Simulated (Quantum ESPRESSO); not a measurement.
# Near-edge structure at the C K edge of CSO (Cm), part 2 of 3

What does one-electron theory with a core hole give for the C K edge of CSO (Cm)?

Quantum ESPRESSO 7.5; X-ray absorption near-edge structure, plane-wave PAW LDA, one-electron final states by a Lanczos continued fraction.

So far. Step 2 (Ground state of the crystal): The mesh shows a gap of 4.78 eV, so the hole is first treated in a charged cell, without the excited electron. Step 3 (Spectrum without a core hole, C atom 3): Main maxima below 24 eV (height): 0.4 eV (6.22), 3.5 eV (0.76), 8.3 eV (0.88), 12.2 eV (1.01) and 16.4 eV (1.02). A K edge sees empty p states on the absorber.

## (6) The atom with a core hole

Level of this step: all-electron atom with a core hole and its PAW potential, LDA, scalar-relativistic (Quantum ESPRESSO).

The frozen core must hold the hole, so the absorber gets a data set of its own.

File C.lda-n-kjpaw-1sch.ld1.in:

```
&input
   title='C', zed=6., rel=1, iswitch=3, dft='PZ',
   config='1s1 2s2 2p3'
/
&inputp
   file_pseudopw='C.lda-n-kjpaw-1sch.UPF', author='',
   lpaw=.true.,
   pseudotype=3,
   lloc=-1,
   rcloc=0.9,
   which_augfun='PSQ',
   rmatch_augfun_nc=.true.,
   nlcc=.true.,
   new_core_ps=.true.,
   rcore=0.7,
   tm=.true.,
   zval=5,
   lgipaw_reconstruction=.true., use_paw_as_gipaw=.true.
/
4
2S  1  0  2.00  0.00  1.00  1.20  0.0
2S  1  0  0.00  3.00  1.00  1.20  0.0
2P  2  1  3.00  0.00  0.90  1.40  0.0
2P  2  1  0.00  0.05  0.90  1.40  0.0
```

Launch:

```sh
$ ld1.x < C.lda-n-kjpaw-1sch.ld1.in > C.lda-n-kjpaw-1sch.ld1.out
```

The log of the run:

```text
     [... banner and references ...]
PAW data will be used for GIPAW calculation
     --------------------------- All-electron run ----------------------------

     C
     scalar relativistic calculation

     atomic number is  6.00
     dft =PZ   lsd =0 sic =0 latt =0  beta=0.20 tr2=1.0E-14
     Exchange-correlation= PZ
                           (   1   1   0   0   0   0   0)
     mesh =1073 r(mesh) = 100.30751 a.u. xmin = -7.00 dx = 0.01250
     1 Ry =  13.60569312 eV, c = 137.03599908

     n l     nl                  e(Ry)          e(Ha)          e(eV)
     1 0     1S 1( 1.00)       -23.2328       -11.6164      -316.0979
     2 0     2S 1( 2.00)        -1.1818        -0.5909       -16.0797
     2 1     2P 1( 3.00)        -0.5717        -0.2859        -7.7784

     final scf error:  6.3E-15 reached in  32 iterations

     Etot =     -53.774043 Ry,     -26.887022 Ha,    -731.633133 eV

     Ekin =      53.372641 Ry,      26.686321 Ha,     726.171780 eV
     Encl =    -128.611913 Ry,     -64.305957 Ha,   -1749.854222 eV
     Eh   =      28.740609 Ry,      14.370304 Ha,     391.035902 eV
     Exc  =      -7.275380 Ry,      -3.637690 Ha,     -98.986593 eV

     normalization and overlap integrals

     s(1S/1S) =  1.000000  <r> =   0.2594  <r2> =    0.0906  r(max) =   0.1688
     s(1S/2S) = -0.000134
     s(2S/2S) =  1.000000  <r> =   1.4319  <r2> =    2.4901  r(max) =   1.1005
     s(2P/2P) =  1.000000  <r> =   1.4619  <r2> =    2.8072  r(max) =   0.9712

     ------------------------ End of All-electron run ------------------------

     --------------------- Generating PAW atomic setup --------------------

      Generating local potential from pseudized AE potential:
      Matching radius rcloc =   0.9000

[...]
(   1   1   0   0   0   0   0)
     mesh =1073 r(mesh) = 100.30751 a.u. xmin = -7.00 dx = 0.01250
     1 Ry =  13.60569312 eV, c = 137.03599908

     n l     nl                  e(Ry)          e(Ha)          e(eV)
[...]
final scf error:  6.3E-15 reached in  32 iterations

     Etot =     -53.774043 Ry,     -26.887022 Ha,    -731.633133 eV

     Ekin =      53.372641 Ry,      26.686321 Ha,     726.171780 eV
     Encl =    -128.611913 Ry,     -64.305957 Ha,   -1749.854222 eV
     Eh   =      28.740609 Ry,      14.370304 Ha,     391.035902 eV
     Exc  =      -7.275380 Ry,      -3.637690 Ha,     -98.986593 eV

     normalization and overlap integrals

     s(1S/1S) =  1.000000  <r> =   0.2594  <r2> =    0.0906  r(max) =   0.1688
     s(1S/2S) = -0.000134
     s(2S/2S) =  1.000000  <r> =   1.4319  <r2> =    2.4901  r(max) =   1.1005
     s(2P/2P) =  1.000000  <r> =   1.4619  <r2> =    2.8072  r(max) =   0.9712

     ------------------------ End of All-electron run ------------------------

     ---------------------- Testing the pseudopotential ----------------------

     C
     scalar relativistic calculation

     atomic number is  6.00   valence charge is  5.00
     dft = SLA  PZ   NOGX NOGC   lsd =0 sic =0 latt =0  beta=0.20 tr2=1.0E-14
     mesh =1073 r(mesh) = 100.30751 xmin = -7.00 dx = 0.01250

     n l     nl             e AE (Ry)        e PS (Ry)    De AE-PS (Ry)
     1 0     2S   1( 2.00)       -1.18184       -1.18185        0.00001
     2 1     2P   1( 3.00)       -0.57170       -0.57171        0.00000

     eps = 2.8E-17  iter =  4

     Etot =     -53.774043 Ry,     -26.887022 Ha,    -731.633133 eV
     Etotps =   -21.421566 Ry,     -10.710783 Ha,    -291.455247 eV

     Ekin =      19.252164 Ry,       9.626082 Ha,     261.939038 eV
     Encl =     -49.305716 Ry,     -24.652858 Ha,    -670.838446 eV
     Ehrt =      15.907365 Ry,       7.953682 Ha,     216.430725 eV
     Ecxc =      -7.275378 Ry,      -3.637689 Ha,     -98.986565 eV
     (Ecc =      -0.299787 Ry,      -0.149894 Ha,      -4.078811 eV)

     ---------------------- End of pseudopotential test ----------------------
```

Run time: 0.85 s. Hardware: 1 MPI rank of Intel Xeon Platinum 8375C at 2.90GHz (Ice Lake), shared host; peak memory 0.12 GiB.

Removing the core electron and adding it to the valence shell costs the free atom 287.2 eV.

## (7) Supercell with FCH, C atom 3

The holes are 5.9 Å apart. The excited electron is left out and a uniform background balances the charge.

File scf.in:

```
&control
   calculation='scf', prefix='x', pseudo_dir='../pp', outdir='tmp', tprnfor=.true.
/
&system
   ibrav=0, nat=9, ntyp=4, nbnd=28
   ecutwfc=47, ecutrho=400
   occupations='fixed'
   tot_charge=1
/
&electrons
   conv_thr=9.0e-08, electron_maxstep=120
   mixing_beta=0.5
/
ATOMIC_SPECIES
S 1.0 S.lda-nl-kjpaw.UPF
O 1.0 O.lda-n-kjpaw.UPF
C0 1.0 C.lda-n-kjpaw-1sch.UPF
C 1.0 C.lda-n-kjpaw.UPF
CELL_PARAMETERS angstrom
  -4.27044200 0.00000000 -4.14162300
  -3.53170600 -3.62786100 4.14162300
  -3.53170600 3.62786100 4.14162300
ATOMIC_POSITIONS crystal
S    0.45937700 0.22894100 0.22894100
S    0.12604367 0.56227433 0.56227433
S    0.79271033 0.89560767 0.89560767
O    0.33202900 0.88422900 0.88422900
O    0.99869567 0.21756233 0.21756233
O    0.66536233 0.55089567 0.55089567
C0   0.53029367 0.88931933 0.88931933
C    0.19696033 0.22265267 0.22265267
C    0.86362700 0.55598600 0.55598600
K_POINTS automatic
3 3 3 0 0 0
```

Launch:

```sh
$ OMP_NUM_THREADS=1 mpirun --oversubscribe --bind-to none -np 4 pw.x -nk 4 -in scf.in > scf.out
```

The log of the run:

```text
     [... banner and references ...]
[banner, memory and clock lines left out]
using ibrav=0 with symmetry is DISCOURAGED, use correct ibrav instead

     G-vector sticks info

     bravais-lattice index     =            0
     lattice parameter (alat)  =      11.2418  a.u.
     unit-cell volume          =    1582.2022 (a.u.)^3
     number of atoms/cell      =            9
     number of atomic types    =            4
     number of electrons       =        48.00
     number of Kohn-Sham states=           28
     kinetic-energy cutoff     =      47.0000  Ry
     charge density cutoff     =     400.0000  Ry
     scf convergence threshold =      9.0E-08
     mixing beta               =       0.5000
     number of iterations used =            8  plain     mixing
     Exchange-correlation= SLA  PZ   NOGX NOGC
                           (   1   1   0   0   0   0   0)

     celldm(1)=  11.241840  celldm(2)=   0.000000  celldm(3)=   0.000000
     celldm(4)=   0.000000  celldm(5)=   0.000000  celldm(6)=   0.000000

     crystal axes: (cart. coord. in units of alat)
               a(1) = (  -0.717851   0.000000  -0.696197 )
               a(2) = (  -0.593671  -0.609835   0.696197 )
               a(3) = (  -0.593671   0.609835   0.696197 )

     reciprocal axes: (cart. coord. in units 2 pi/alat)
               b(1) = ( -0.762473  0.000000 -0.650187 )
               b(2) = ( -0.381236 -0.819894  0.393094 )
               b(3) = ( -0.381236  0.819894  0.393094 )

     ../pp/S.lda-nl-kjpaw.UPF
     Pseudo is Projector augmented-wave + core cor, Zval =  6.0
     Shape of augmentation charge: PSQ
     Using radial grid of 1151 points,  4 beta functions with:
                l(1) =   0
[...]
ethr =  1.59E-09,  avg # of iterations =  3.8

[...]
total energy              =    -370.95944504 Ry
     estimated scf accuracy    <       0.00000011 Ry

     iteration # 15     ecut=    47.00 Ry     beta= 0.50
     Davidson diagonalization with overlap
     ethr =  2.20E-10,  avg # of iterations =  5.6

     negative rho (up, down):  1.820E-03 0.000E+00

     End of self-consistent calculation

          k =-0.0000 0.0000 0.0000 (  8627 PWs)   bands (ev):

   -27.1194 -22.4211 -22.2896 -19.0556 -14.7842 -14.5764 -11.6750 -10.0344
   -10.0343  -9.5828  -7.8246  -7.7225  -5.9927  -5.9392  -5.7290  -5.7158
    -5.5471  -5.3860  -4.6013  -4.5819  -1.7742  -1.7352  -1.5746  -1.5513
    -0.8644  -0.8118   2.1016   3.4006

     [... bands of 9 further k-points ...]

     highest occupied, lowest unoccupied level (ev):    -1.5513   -0.8866

!    total energy              =    -370.95944507 Ry
     total all-electron energy =     -3042.153162 Ry
     estimated scf accuracy    <       0.00000002 Ry

     The total energy is the sum of the following terms:
     one-electron contribution =    -139.18340152 Ry
     hartree contribution      =      84.36958211 Ry
     xc contribution           =     -49.82535244 Ry
     ewald contribution        =     -95.27062487 Ry
     one-center paw contrib.   =    -171.04964835 Ry

     convergence has been achieved in  15 iterations

     negative rho (up, down):  1.820E-03 0.000E+00

     Forces acting on atoms (cartesian axes, Ry/au):

     atom    1 type  1   force =    -0.00219894    0.00000000   -0.00126253
     atom    2 type  1   force =    -0.00652775    0.00000000   -0.00448165
     atom    3 type  1   force =     0.10536064   -0.00000000    0.09613388
[...]
atom    8 type  4   force =     0.02609826   -0.00000000    0.02256505
     atom    9 type  4   force =     0.03446371   -0.00000000    0.03050591

     Total force =     0.191140     Total SCF correction =     0.000267

     XML data file, charge density, pseudopotentials, collected wavefunctions
```

It took 28 s on 4 MPI ranks; peak memory 0.22 GiB.

Energy with the hole: -41390.602 eV, cores included.

## (8) Spectrum with FCH, C atom 3

The Lanczos recursion gives the spectrum without computing empty bands; each polarisation needs a run of its own on the full k mesh. xe0 is set between filled and empty states, and states below it are cut. The file of filecore holds the core orbital, taken from the hole-free data set.

File xspectra.in:

```
&input_xspectra
   calculation='xanes_dipole', edge='K'
   prefix='x', outdir='tmp', xiabs=3, xe0=-1.219
   xonly_plot=.false., x_save_file='xanes.sav'
   xniter=3000, xcheck_conv=20, xerror=0.005
   xcoordcrys=.false., xepsilon(1)=1, xepsilon(2)=0, xepsilon(3)=0
/
&plot
   xnepoint=413, xemin=-10, xemax=45, terminator=.true., cut_occ_states=.true.
   xgamma=0.4
/
&pseudos
   filecore='../C.wfc'
/
&cut_occ
   cut_desmooth=0.1, cut_stepl=0.05, cut_stepu=0.05, cut_ierror=1e-5
/
4 4 4 0 0 0
```

xspectra_1.in, as its differences from xspectra.in of step 8:

```diff
@@ -5,3 +5,3 @@
    xniter=3000, xcheck_conv=20, xerror=0.005
-   xcoordcrys=.false., xepsilon(1)=1, xepsilon(2)=0, xepsilon(3)=0
+   xcoordcrys=.false., xepsilon(1)=0, xepsilon(2)=1, xepsilon(3)=0
 /
```

xspectra_2.in, as its differences from xspectra_1.in of step 8:

```diff
@@ -5,3 +5,3 @@
    xniter=3000, xcheck_conv=20, xerror=0.005
-   xcoordcrys=.false., xepsilon(1)=0, xepsilon(2)=1, xepsilon(3)=0
+   xcoordcrys=.false., xepsilon(1)=0, xepsilon(2)=0, xepsilon(3)=1
 /
```

Launch:

```sh
$ OMP_NUM_THREADS=1 mpirun --oversubscribe --bind-to none -np 4 xspectra.x -nk 4 -in xspectra.in > xspectra.out
```

The log of the run:

```text
     [... banner and references ...]
Reading input_file

     calculation: xanes_dipole

     xepsilon  [cartesian coordinates]:   1.000000   0.000000   0.000000

     xonly_plot: FALSE
        => complete calculation: Lanczos + spectrum plot

     filecore (core-wavefunction file): ../C.wfc

     main plot parameters:
        cut_occ_states: TRUE
        gamma_mode:  constant
        -> using xgamma [eV]:  0.40
        xemin [eV]: -10.00
        xemax [eV]:  45.00
        xnepoint:  413
        xe0 [eV]:  -1.219000 (energy zero read in input file)

     WARNING: variable ef_r is obsolete

                      Reading SCF save directory: x.save

     tmp/x.save/

     Exchange-correlation= PZ
                           (   1   1   0   0   0   0   0)

     G-vector sticks info

     negative rho (up, down):  1.820E-03 0.000E+00

                           Getting the Fermi energy

     From SCF save directory:
        ehomo [eV]:   -1.5513 (highest occupied level)
        elumo [eV]:   -0.8866 (lowest occupied level)
        ef    [eV]:   -1.5513

     -> ef (in eV) will be written in x_save_file

                           Energy zero of the spectrum

     -> ef will NOT be used as energy zero of the spectrum
       (because xe0 read in input file)

     G-vector sticks info

     bravais-lattice index     =            0
     lattice parameter (alat)  =      11.2418  a.u.
     unit-cell volume          =    1582.2022 (a.u.)^3
     number of atoms/cell      =            9
     number of atomic types    =            4
     number of electrons       =        48.00
     number of Kohn-Sham states=           28
     kinetic-energy cutoff     =      47.0000  Ry
     charge density cutoff     =     400.0000  Ry
     Exchange-correlation= PZ
                           (   1   1   0   0   0   0   0)

     celldm(1)=  11.241840  celldm(2)=   0.000000  celldm(3)=   0.000000
     celldm(4)=   0.000000  celldm(5)=   0.000000  celldm(6)=   0.000000

     crystal axes: (cart. coord. in units of alat)
               a(1) = (  -0.717851   0.000000  -0.696197 )
               a(2) = (  -0.593671  -0.609835   0.696197 )
               a(3) = (  -0.593671   0.609835   0.696197 )

     reciprocal axes: (cart. coord. in units 2 pi/alat)
               b(1) = ( -0.762473  0.000000 -0.650187 )
               b(2) = ( -0.381236 -0.819894  0.393094 )
               b(3) = ( -0.381236  0.819894  0.393094 )

     ../pp/S.lda-nl-kjpaw.UPF
     Pseudo is Projector augmented-wave + core cor, Zval =  6.0
     Shape of augmentation charge: PSQ
     Using radial grid of 1151 points,  4 beta functions with:
                l(1) =   0
                l(2) =   0
                l(3) =   1
                l(4) =   1
     Q(r) pseudized with 0 coefficients

     ../pp/O.lda-n-kjpaw.UPF
     Pseudo is Projector augmented-wave + core cor, Zval =  6.0
     Shape of augmentation charge: PSQ
     Using radial grid of 1095 points,  4 beta functions with:
                l(1) =   0
[...]
Q(r) pseudized with 0 coefficients

     ../pp/C.lda-n-kjpaw-1sch.UPF
     Pseudo is Projector augmented-wave + core cor, Zval =  5.0
     Shape of augmentation charge: PSQ
     Using radial grid of 1073 points,  4 beta functions with:
[...]
Q(r) pseudized with 0 coefficients

     ../pp/C.lda-n-kjpaw.UPF
     Pseudo is Projector augmented-wave + core cor, Zval =  4.0
     Shape of augmentation charge: PSQ
     Using radial grid of 1073 points,  4 beta functions with:
[...]
l(2) =   0
                l(3) =   1
                l(4) =   1
     Q(r) pseudized with 0 coefficients

     atomic species   valence    mass     pseudopotential
     S                 6.00     1.00000     S ( 1.00)
     O                 6.00     1.00000     O ( 1.00)
     C0                5.00     1.00000     C ( 1.00)
     C                 4.00     1.00000     C ( 1.00)

      2 Sym. Ops. (no inversion) found

   Cartesian axes

[...]
k(    5) = (  -0.0953091  -0.2049736   0.0982735), wk =   0.0312500
[...]
k(   62) = (  -0.9530910  -0.4099472  -0.0945461), wk =   0.0312500
        k(   63) = (  -1.0484001  -0.2049736   0.0037274), wk =   0.0312500
        k(   64) = (  -1.1437092   0.0000000   0.1020010), wk =   0.0312500

     Dense  grid:   213851 G-vectors     FFT dimensions: (  72,  80,  80)

     Smooth grid:    68853 G-vectors     FFT dimensions: (  50,  54,  54)

     The potential is recalculated from file :
     tmp/x.save/charge-density

     negative rho (up, down):  1.820E-03 0.000E+00
     Starting wfcs are   36 atomic wfcs
     Checking if some PAW data can be deallocated...

               Reading core wavefunction file for the absorbing atom

     ../C.wfc successfully read

                              Attributing the PAW radii
                     for the absorbing atom [units: Bohr radius]

        PAW proj 1: r_paw(l= 0)= 1.80  (1.5*r_cut)
        PAW proj 2: r_paw(l= 0)= 1.80  (1.5*r_cut)
        PAW proj 3: r_paw(l= 1)= 2.10  (1.5*r_cut)
        PAW proj 4: r_paw(l= 1)= 2.10  (1.5*r_cut)

        NB: The calculation will not necessary use all these r_paw values.
            - For a edge in the electric-dipole approximation,
              only the r_paw(l=1) values are used.
            - For a K edge in the electric-quadrupole approximation,
              only the r_paw(l=2) values are used.

            - For a L2 or L3 edge in the electric-quadrupole approximation,

              all projectors (s, p and d) are used.

     init_gipaw_1: projectors nearly linearly dependent:
     ntyp =  4, l/n1/n2 =  1 2 1  0.99384611

                          Starting XANES calculation
                     in the electric dipole approximation

     Method of calculation based on the Lanczos recursion algorithm
        - STEP 1: Construction of a kpoint-dependent Lanczos basis,
          in which the Hamiltonian is tridiagonal (each 'iter'
          corresponds to the calculation of one more Lanczos vector)
        - STEP 2: Calculation of the cross-section as a continued fraction
          averaged over the k-points.

     ... Begin STEP 1 ...

        Radial transition matrix element(s) used in the calculation of the
        initial vector of the Lanczos basis (|tilde{phi}_abs> normalized)
        | For PAW proj. (l=1) #1: radial matrix element =   0.223614813
        | For PAW proj. (l=1) #2: radial matrix element =   0.258003909

NB: the    16 k-point are not all listed below because npool=  4
        |-------------------------------------------------------------
        ! k-point #     1:  (-0.0000,  0.0000,  0.0000),  0.0312,   1
        |-------------------------------------------------------------
 okvan= T
        |   Norm of the initial Lanczos vector: 0.17336232E+00
        |   Estimated error at iter     20:   0.99462273
        |   Estimated error at iter     40:   0.49772704
        |   Estimated error at iter     60:   0.25965582
        |   Estimated error at iter     80:   0.14408337
        |   Estimated error at iter    100:   0.17266075
[...]
!   => CONVERGED at iter    520 with error=  0.00286631
        |-------------------------------------------------------------
        ! k-point #     2:  (-0.0953,  0.2050,  0.0983),  0.0312,   1
        |-------------------------------------------------------------
 okvan= T
        |   Norm of the initial Lanczos vector: 0.17336237E+00
[...]
!   => CONVERGED at iter    560 with error=  0.00455301
        |-------------------------------------------------------------
     [... 13 further k-points ...]
        ! k-point #    16:  (-0.5719,  0.0000,  0.5896),  0.0312,   1
        |-------------------------------------------------------------
 okvan= T
        |   Norm of the initial Lanczos vector: 0.17336181E+00
[...]
|   Estimated error at iter    460:   0.01127927
        |   Estimated error at iter    480:   0.00933425
        |   Estimated error at iter    500:   0.00585318
        !   => CONVERGED at iter    520 with error=  0.00436194

     Results of STEP 1 successfully written in x_save_file
     x_save_file name:
     ->  xanes.sav
     x_save_file version:  2

     ... End STEP 1 ...

     ... Begin STEP 2 ...

     The spectrum is calculated using the following parameters:
        xe0 [eV]:   -1.2190
        the occupied states are elimintate from the spectrum
        xemin [eV]: -10.00
        xemax [eV]:  45.00
        xnepoint:  413
        constant broadening parameter [eV]:    0.400
        Core level energy [eV]:  -284.2
         (from electron binding energy of neutral atoms in X-ray data booklet)

     Cross-section successfully written in xanes.dat

     ... End STEP 2 ...

                                END JOB XSpectra
```

It took 3.2 min on 4 MPI ranks; peak memory 0.17 GiB.

The C K spectrum, C atom 3, full core hole (charged cell) (energy from the lowest empty level; intensity scaled to a mean of 1 over the first 20 eV; the points at xe0, where the cut of filled states can leave a spike, are interpolated; polarised curves are means over the symmetry-equivalent atoms):

```
E (eV)  isotropic  ε ∥ x  ε ∥ y  ε ∥ z
  -2.0       0.31   0.21   0.47   0.26
  -0.5       3.47   2.25   5.32   2.85
   1.0       1.65   1.13   2.43   1.41
   2.5       0.37   0.35   0.40   0.36
   4.0       0.45   0.62   0.18   0.55
   5.5       0.24   0.30   0.15   0.28
   7.0       0.35   0.41   0.30   0.35
   8.5       0.60   0.48   0.64   0.67
  10.0       1.18   1.16   1.36   1.04
  11.5       1.09   1.17   1.00   1.10
  13.0       0.97   1.23   0.51   1.15
  14.5       1.02   1.24   0.80   1.03
  16.0       1.09   1.38   0.61   1.27
  17.5       0.85   1.02   0.53   1.01
  19.0       0.95   1.07   0.61   1.18
  20.5       0.95   1.22   0.65   0.97
  22.0       0.83   1.09   0.44   0.95
  23.5       1.00   1.31   0.50   1.17
  25.0       0.85   1.06   0.55   0.94
  26.5       0.73   0.89   0.56   0.73
  28.0       0.67   0.83   0.47   0.71
  29.5       0.61   0.63   0.51   0.68
  31.0       0.53   0.49   0.54   0.54
```

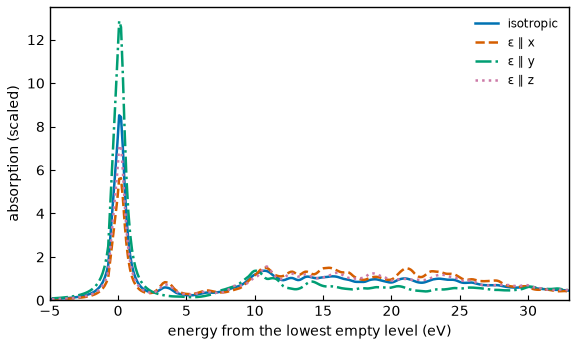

The C K edge, C atom 3, full core hole (charged cell): main maxima at 0.1, 10.8 and 15.7 eV.

Main maxima below 24 eV (height): 0.1 eV (8.52), 3.4 eV (0.60), 10.8 eV (1.36), 15.7 eV (1.11), 21.0 eV (1.01) and 23.4 eV (1.00). 

The hole costs E(hole) − E(ground) = 290.12 eV, and the lowest empty level of the hole cell lies at -0.89 eV, which puts the zero at 289.24 eV. One term is added: -6.67 eV, since the hole is spin-paired here and a spin-polarised one costs that much less in the free atom (computed apart). The photon energy is then 282.57 eV. The functional and the charged cell's background leave an error in such absolute values: in the free atom LDA prices this hole 2.9 eV below PBE (computed apart), and PBE is itself good to a few eV.

(Continued in part 3 of 3.)

[Banner, clock and machine lines of the logs are left out without a mark of their own.]

[Logs are printed without paths, hosts, clocks, repeated set-up lines and the standing remarks that a program may print on its own settings, such as how far it seeks lower states.]

[Hosts, paths, dates, database ids (printed as entryN), source tags and the programs' standing remarks are cut or masked in the printed files.]

[Lists of maxima count a maximum above −3 eV only where it reaches 4 % of the highest in the window and stands out from its surroundings by 2 % of it (1.5 % where it reaches 55 %); shoulders and weaker maxima are passed over, and of the rest the first, up to two pre-edge ones and the few strongest are named.]
